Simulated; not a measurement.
WSe$_{2}$: geometry relaxation (part 1 of 2)

WSe$_{2}$ (P1, 6 atoms in the cell), computed with DFT PBEsol, scalar-relativistic, plane waves, PAW, no spin polarisation.

The structure derives from an entry of the Crystallography Open Database. It belongs to a series of runs on one base structure; here: all atoms moved at random, sigma 0.02 A a component; relaxed back.

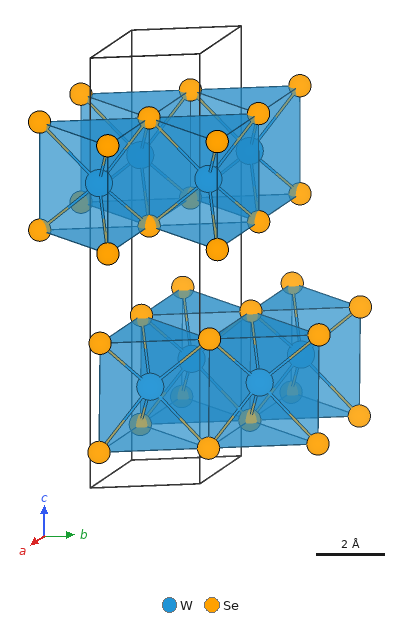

*The starting structure (polyhedral view of the cell of the calculation, repeated 2 × 2 × 1, seen slightly off an axis; polyhedra are completed across the faces of the cell).*

**Input**
```yaml
crystal:
  lattice:
    - [3.2711503897, 0.0, 0.0]
    - [-1.6355751948, 2.8328993371, 0.0]
    - [0.0, 0.0, 13.2206689288]
  atoms:
    - { symbol: W, position: [0.3358397356, 0.6738421503, 0.2507184825] }
    - { symbol: W, position: [0.6572461926, 0.3265500588, 0.7485830265] }
    - { symbol: Se, position: [0.3265753291, 0.6608335036, 0.6242982588] }
    - { symbol: Se, position: [0.6700627536, 0.3318985934, 0.1231395085] }
    - { symbol: Se, position: [0.3428696998, 0.6658790307, 0.8766547386] }
    - { symbol: Se, position: [0.6674062893, 0.3409966631, 0.3766059851] }
basis:
  ecutwfc: 420
kpoints:
  mp_grid: { grid: [12, 12, 2] }
hamiltonian:
  xc: pbesol
scf:
  occupations: { method: gaussian, width: 0.05 }
output:
  forces: true
  stress: true
  eigenvalues: true
relax:
  adjacent_minimum: "off"
  f_tol: 0.01
  max_steps: 80
  cell: { stress_tol: 0.1 }
```

Hardware: 1 thread of Arm Neoverse V1, 24 GiB of memory available, shared host.

Launch command:
```bash
dft run input.yaml --threads 1 --pin off --max-ram 2560MiB --backend cpu --events-out ev --progress --plain --runs-dir out
```

**The program's output**
```
Engine: dft, aarch64-unknown-linux-gnu
Pseudopotentials: kind: paw
Pseudopotential: W, paw, valence charge 14, recommended cutoff 420 eV (normal), W.paw
Pseudopotential: Se, paw, valence charge 16, recommended cutoff 420 eV (normal), Se.paw
Functional definition: PBEsol
  exchange = pbesol_x
  correlation = pbesol_c
Crystal: 6 atoms, lattice volume = 122.514 Å³
Basis set: ecut = 420 eV, 2457 PW (Γ), exchange–correlation on 48×48×180 points (8 copies of the dense FFT grid, shifted against one another)
Bands: 56, of which v1, the nominal top of the filled ones, is band 46 counted from 1 (45 counted from 0)
Symmetry: 1 space group operations
Space group: P1 (ITA 1), of the structure as read, at distance tolerance 5.0e-5 Å
k-points: 148 of 288 (time reversal used)
Non-local potential: W, projectors of the file, l = 0: 3, l = 1: 2, l = 2: 2, l = 3: 1
Non-local potential: Se, projectors of the file, l = 0: 2, l = 1: 2, l = 2: 3, l = 3: 1
PAW form: soft (Blöchl's): semilocal exchange-correlation on the pseudo side does not see the compensation charge
PAW frozen core: W, regenerated for the run's functional, and the local potential with it (the file was generated under x = pbe(κ = 0.804, μ = 0.2195149727645171), c = pbe(β = 0.06672455060314922))
PAW frozen core: Se, regenerated for the run's functional, and the local potential with it (the file was generated under x = pbe(κ = 0.804, μ = 0.2195149727645171), c = pbe(β = 0.06672455060314922))
PAW one-centre angular grid: W, 590 points (default); XC on 64 Gauss nodes
PAW one-centre angular grid: Se, 590 points (default); XC on 64 Gauss nodes
Initial density: superposition of atomic densities (neutral atoms: chi_scale 0, normalization atom), corrected by the library's trained network
Initial wavefunctions: pseudopotential atomic-orbital guess
Functional: x = pbesol(κ = 0.804, μ = 0.12345679012345678), c = pbesol(β = 0.046)
SCF iter   1: F=—  HF=-42213.500036 eV  |F-HF|=—  |Δ(HF+E_count)|=         —  Δρ=4.97e-3  dr2=2.20e-2  ethr=1.77e-3  ⟨swp⟩=6.3  Hψ=29642  notcnv=0  defer=6
preconditioner: auto → Resta (q_TF=auto, 2.601 Å⁻¹)  ε∞=6.0  [insulator: Δε(μ)=1.018 eV  Ē_g=9.024 eV  σ=0.050 eV  W_gap=1.00  n_scr=40 (ndim 8)  ℏωp=20.1 eV  f_vac=0.062  D(μ)=0.00/eV (n_scr^D=0)  ε∞_Penn≈6.0]
SCF iter   2: F=—  HF=-42213.502434 eV  |F-HF|=—  |Δ(HF+E_count)|=   2.40e-3  Δρ=2.71e-3  dr2=3.19e-3  ethr=2.40e-5  ⟨swp⟩=2.6  Hψ=15330  notcnv=0  defer=283
SCF iter   3: F=—  HF=-42213.504096 eV  |F-HF|=—  |Δ(HF+E_count)|=   1.66e-3  Δρ=1.41e-3  dr2=9.07e-4  ethr=3.47e-6  ⟨swp⟩=2.1  Hψ=8858  notcnv=0  defer=283
SCF iter   4: F=—  HF=-42213.504836 eV  |F-HF|=—  |Δ(HF+E_count)|=   7.39e-4  Δρ=1.12e-4  dr2=3.94e-5  ethr=9.86e-7  ⟨swp⟩=2.0  Hψ=10501  notcnv=0  defer=283
SCF iter   5: F=—  HF=-42213.504845 eV  |F-HF|=—  |Δ(HF+E_count)|=   9.12e-6  Δρ=5.49e-5  dr2=1.45e-5  ethr=4.28e-8  ⟨swp⟩=2.0  Hψ=12200  notcnv=0  defer=283
SCF iter   6: F=—  HF=-42213.504847 eV  |F-HF|=—  |Δ(HF+E_count)|=   2.42e-6  Δρ=2.41e-5  dr2=2.69e-6  ethr=1.58e-8  ⟨swp⟩=2.0  Hψ=10156  notcnv=0  defer=283
SCF iter   7: F=—  HF=-42213.504847 eV  |F-HF|=—  |Δ(HF+E_count)|=   4.13e-7  Δρ=1.01e-5  dr2=1.85e-7  ethr=2.93e-9  ⟨swp⟩=2.1  Hψ=13186  notcnv=0  defer=283
SCF iter   8: F=-42213.504848 eV  HF=-42213.504848 eV  |F-HF|=4.59e-9  |Δ(HF+E_count)|=   2.24e-7  Δρ=2.91e-6  dr2=1.87e-8  ethr=1.09e-10  ⟨swp⟩=9.2  Hψ=33275  notcnv=0
SCF 1 converged in 8 iterations: F = -42213.504848 eV  dr2 = 1.87e-8
  greatest PAW one-centre occupation: 1.000 electrons in one spin orbital (limit 2), on the Se atom at site 2 (counted from 0), in its partial waves of l = 2
relax step   1: F+E_penalty+E_count = -42213.50484771 eV  Δ(F+E_penalty+E_count) = +0.000e0 eV  max|allowed force component| = 7.146e-1 eV/Å  Δτ_max = 0.0000 Å  P = +0.295 GPa  Ω = 122.514 Å³  (8 SCF iters, dr2 threshold 1.00e-7 eV, accepted)
Crystal: 6 atoms, lattice volume = 122.251 Å³
Basis set: ecut = 420 eV, 2447 PW (Γ), exchange–correlation on 48×48×180 points (8 copies of the dense FFT grid, shifted against one another)
Initial density: handed on by an earlier stage of this run
Initial wavefunctions: those handed on with the density
iter 1 solved again at ethr=4.63e-5 eV; its pass at ethr=3.10e-3 eV (dr2=4.26e-2 eV) is discarded
SCF iter   1: F=—  HF=-42213.515259 eV  |F-HF|=—  |Δ(HF+E_count)|=         —  Δρ=4.23e-3  dr2=4.34e-2  ethr=4.63e-5  ⟨swp⟩=1.3  Hψ=30682  notcnv=0
preconditioner: auto → Resta (q_TF=auto, 2.602 Å⁻¹)  ε∞=6.0  [insulator: Δε(μ)=1.016 eV  Ē_g=9.032 eV  σ=0.050 eV  W_gap=1.00  n_scr=40 (ndim 8)  ℏωp=20.2 eV  f_vac=0.058  D(μ)=0.00/eV (n_scr^D=0)  ε∞_Penn≈6.0]
SCF iter   2: F=—  HF=-42213.510828 eV  |F-HF|=—  |Δ(HF+E_count)|=   4.43e-3  Δρ=2.20e-3  dr2=4.72e-3  ethr=4.63e-5  ⟨swp⟩=2.0  Hψ=10235  notcnv=0
SCF iter   3: F=—  HF=-42213.510166 eV  |F-HF|=—  |Δ(HF+E_count)|=   6.62e-4  Δρ=1.18e-3  dr2=1.16e-3  ethr=5.13e-6  ⟨swp⟩=2.0  Hψ=12649  notcnv=0
SCF iter   4: F=—  HF=-42213.509987 eV  |F-HF|=—  |Δ(HF+E_count)|=   1.79e-4  Δρ=1.41e-4  dr2=3.17e-5  ethr=1.27e-6  ⟨swp⟩=2.0  Hψ=10808  notcnv=0
SCF iter   5: F=—  HF=-42213.509976 eV  |F-HF|=—  |Δ(HF+E_count)|=   1.10e-5  Δρ=6.83e-5  dr2=7.46e-6  ethr=3.45e-8  ⟨swp⟩=2.0  Hψ=14798  notcnv=0
SCF iter   6: F=—  HF=-42213.509977 eV  |F-HF|=—  |Δ(HF+E_count)|=   8.35e-7  Δρ=2.57e-5  dr2=1.80e-6  ethr=8.11e-9  ⟨swp⟩=2.1  Hψ=10670  notcnv=0
SCF iter   7: F=-42213.509977 eV  HF=-42213.509977 eV  |F-HF|=1.24e-7  |Δ(HF+E_count)|=   3.95e-8  Δρ=1.18e-5  dr2=4.07e-7  ethr=6.52e-10  ⟨swp⟩=5.4  Hψ=33612  notcnv=0
SCF 2 converged in 7 iterations: F = -42213.509977 eV  dr2 = 4.07e-7
  greatest PAW one-centre occupation: 1.000 electrons in one spin orbital (limit 2), on the Se atom at site 4 (counted from 0), in its partial waves of l = 2
relax step   2: F+E_penalty+E_count = -42213.50997665 eV  Δ(F+E_penalty+E_count) = -5.129e-3 eV  max|allowed force component| = 6.580e-1 eV/Å  Δτ_max = 0.0691 Å  P = +0.097 GPa  Ω = 122.251 Å³  energy of the carried Pulay correction = +4.976e-5 eV  (7 SCF iters, dr2 threshold 6.00e-7 eV, accepted)
Crystal: 6 atoms, lattice volume = 122.569 Å³
iter 1 solved again at ethr=9.01e-6 eV; its pass at ethr=3.10e-3 eV (dr2=8.29e-3 eV) is discarded
SCF iter   1: F=—  HF=-42213.535109 eV  |F-HF|=—  |Δ(HF+E_count)|=         —  Δρ=1.88e-3  dr2=8.61e-3  ethr=9.01e-6  ⟨swp⟩=2.3  Hψ=32858  notcnv=0
preconditioner: auto → Resta (q_TF=auto, 2.601 Å⁻¹)  ε∞=6.0  [insulator: Δε(μ)=1.044 eV  Ē_g=9.029 eV  σ=0.050 eV  W_gap=1.00  n_scr=40 (ndim 8)  ℏωp=20.1 eV  f_vac=0.061  D(μ)=0.00/eV (n_scr^D=0)  ε∞_Penn≈6.0]
SCF iter   2: F=—  HF=-42213.534170 eV  |F-HF|=—  |Δ(HF+E_count)|=   9.39e-4  Δρ=9.79e-4  dr2=9.51e-4  ethr=9.01e-6  ⟨swp⟩=2.0  Hψ=8736  notcnv=0
SCF iter   3: F=—  HF=-42213.534027 eV  |F-HF|=—  |Δ(HF+E_count)|=   1.43e-4  Δρ=5.20e-4  dr2=2.41e-4  ethr=1.03e-6  ⟨swp⟩=1.9  Hψ=11276  notcnv=0
SCF iter   4: F=—  HF=-42213.533987 eV  |F-HF|=—  |Δ(HF+E_count)|=   4.03e-5  Δρ=6.10e-5  dr2=6.23e-6  ethr=2.62e-7  ⟨swp⟩=2.0  Hψ=10901  notcnv=0
SCF iter   5: F=—  HF=-42213.533985 eV  |F-HF|=—  |Δ(HF+E_count)|=   1.18e-6  Δρ=2.98e-5  dr2=1.33e-6  ethr=6.52e-10  ⟨swp⟩=7.0  Hψ=39547  notcnv=0
SCF iter   6: F=-42213.533985 eV  HF=-42213.533986 eV  |F-HF|=2.39e-7  |Δ(HF+E_count)|=   1.58e-7  Δρ=1.08e-5  dr2=4.00e-7  ethr=6.52e-10  ⟨swp⟩=5.1  Hψ=33020  notcnv=0
SCF 3 converged in 6 iterations: F = -42213.533985 eV  dr2 = 4.00e-7
  greatest PAW one-centre occupation: 1.000 electrons in one spin orbital (limit 2), on the Se atom at site 5 (counted from 0), in its partial waves of l = 2
relax step   3: F+E_penalty+E_count = -42213.53398533 eV  Δ(F+E_penalty+E_count) = -2.401e-2 eV  max|allowed force component| = 6.314e-3 eV/Å  Δτ_max = 0.0324 Å  P = -0.008 GPa  Ω = 122.569 Å³  energy of the carried Pulay correction = -1.049e-5 eV  (6 SCF iters, dr2 threshold 6.00e-7 eV, accepted)
Crystal: 6 atoms, lattice volume = 122.554 Å³
iter 1 solved again at ethr=3.90e-6 eV; its pass at ethr=3.10e-3 eV (dr2=3.59e-3 eV) is discarded
SCF iter   1: F=—  HF=-42213.534412 eV  |F-HF|=—  |Δ(HF+E_count)|=         —  Δρ=1.46e-3  dr2=3.44e-3  ethr=3.90e-6  ⟨swp⟩=2.0  Hψ=29530  notcnv=0
preconditioner: auto → Resta (q_TF=auto, 2.601 Å⁻¹)  ε∞=6.0  [insulator: Δε(μ)=1.044 eV  Ē_g=9.029 eV  σ=0.050 eV  W_gap=1.00  n_scr=40 (ndim 8)  ℏωp=20.1 eV  f_vac=0.060  D(μ)=0.00/eV (n_scr^D=0)  ε∞_Penn≈6.0]
SCF iter   2: F=—  HF=-42213.534023 eV  |F-HF|=—  |Δ(HF+E_count)|=   3.89e-4  Δρ=7.14e-4  dr2=3.93e-4  ethr=3.74e-6  ⟨swp⟩=1.5  Hψ=8461  notcnv=0
SCF iter   3: F=—  HF=-42213.533963 eV  |F-HF|=—  |Δ(HF+E_count)|=   5.91e-5  Δρ=3.75e-4  dr2=1.01e-4  ethr=4.27e-7  ⟨swp⟩=2.5  Hψ=13147  notcnv=0
SCF iter   4: F=—  HF=-42213.533955 eV  |F-HF|=—  |Δ(HF+E_count)|=   8.56e-6  Δρ=5.08e-5  dr2=3.65e-6  ethr=1.10e-7  ⟨swp⟩=2.9  Hψ=15165  notcnv=0
SCF iter   5: F=—  HF=-42213.533957 eV  |F-HF|=—  |Δ(HF+E_count)|=   2.38e-6  Δρ=1.66e-5  dr2=5.42e-7  ethr=3.97e-9  ⟨swp⟩=2.0  Hψ=14675  notcnv=0
SCF iter   6: F=—  HF=-42213.533957 eV  |F-HF|=—  |Δ(HF+E_count)|=   2.33e-8  Δρ=6.76e-6  dr2=1.40e-7  ethr=5.90e-10  ⟨swp⟩=2.0  Hψ=14693  notcnv=0
SCF iter   7: F=—  HF=-42213.533957 eV  |F-HF|=—  |Δ(HF+E_count)|=   8.55e-8  Δρ=1.69e-6  dr2=5.58e-9  ethr=1.52e-10  ⟨swp⟩=2.0  Hψ=10585  notcnv=0
SCF iter   8: F=—  HF=-42213.533957 eV  |F-HF|=—  |Δ(HF+E_count)|=   5.62e-9  Δρ=1.12e-6  dr2=4.14e-9  ethr=6.07e-12  ⟨swp⟩=2.0  Hψ=11231  notcnv=0
SCF iter   9: F=-42213.533957 eV  HF=-42213.533957 eV  |F-HF|=5.82e-11  |Δ(HF+E_count)|=  3.20e-10  Δρ=2.90e-7  dr2=1.12e-10  ethr=1.00e-12  ⟨swp⟩=3.9  Hψ=33047  notcnv=0
SCF 4 converged in 9 iterations: F = -42213.533957 eV  dr2 = 1.12e-10
relax step   4: F+E_penalty+E_count = -42213.53395733 eV  Δ(F+E_penalty+E_count) = +2.800e-5 eV  max|allowed force component| = 6.049e-3 eV/Å  Δτ_max = 0.0150 Å  P = +0.007 GPa  Ω = 122.554 Å³  energy of the carried Pulay correction = -7.547e-6 eV  (9 SCF iters, accepted)
Initial wavefunctions: pseudopotential atomic-orbital guess (no wavefunctions were taken with the density)
iter 1 solved again at ethr=5.47e-8 eV; its pass at ethr=3.10e-3 eV (dr2=5.04e-5 eV) is discarded
SCF iter   1: F=—  HF=-42213.533947 eV  |F-HF|=—  |Δ(HF+E_count)|=         —  Δρ=5.60e-5  dr2=7.94e-8  ethr=5.47e-8  ⟨swp⟩=3.9  Hψ=51115  notcnv=0
SCF iter   2: F=—  HF=-42213.533961 eV  |F-HF|=—  |Δ(HF+E_count)|=   1.33e-5  Δρ=2.84e-5  dr2=2.04e-8  ethr=8.63e-11  ⟨swp⟩=2.9  Hψ=15642  notcnv=0
SCF iter   3: F=—  HF=-42213.533965 eV  |F-HF|=—  |Δ(HF+E_count)|=   4.18e-6  Δρ=3.98e-7  dr2=2.41e-10  ethr=2.22e-11  ⟨swp⟩=1.9  Hψ=8947  notcnv=0
SCF iter   4: F=-42213.533965 eV  HF=-42213.533965 eV  |F-HF|=3.64e-11  |Δ(HF+E_count)|=  4.37e-11  Δρ=9.40e-8  dr2=2.52e-11  ethr=1.00e-12  ⟨swp⟩=5.8  Hψ=31998  notcnv=0
SCF 5 converged in 4 iterations: F = -42213.533965 eV  dr2 = 2.52e-11
relax step   5: F+E_penalty+E_count = -42213.53396498 eV  Δ(F+E_penalty+E_count) = -7.650e-6 eV  max|allowed force component| = 6.048e-3 eV/Å  Δτ_max = 0.0000 Å  P = +0.007 GPa  Ω = 122.554 Å³  stress off target by 3.65e-2 GPa  SCF on the basis re-selected at this cell (its energy is not comparable with the rows above)  (4 SCF iters)
```

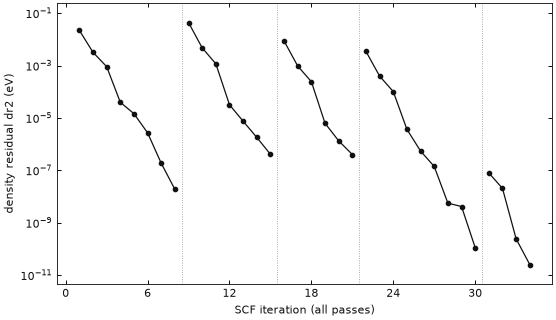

*Convergence of the self-consistent field: density residual dr2 against the SCF iteration. The dotted lines part the SCF passes of the relaxation: geometry steps, rejected trials and re-solves on a re-selected basis.*

The 5 passes take 4 to 9 iterations each, 34 in all.

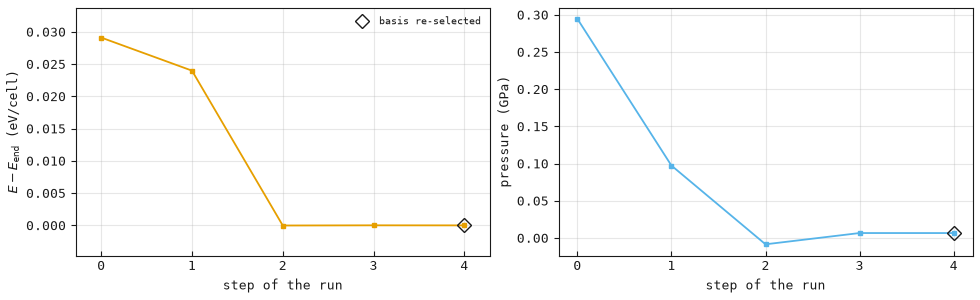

*Progress of the relaxation, step by step (the first geometry is step 0 here and step 1 in the log).*

Time and hardware: the PBEsol cell relaxation behind this (6 atoms in its input) took 9.1 min of wall time on one thread of Arm Neoverse V1. The machine was shared with other jobs. The program was a development build.
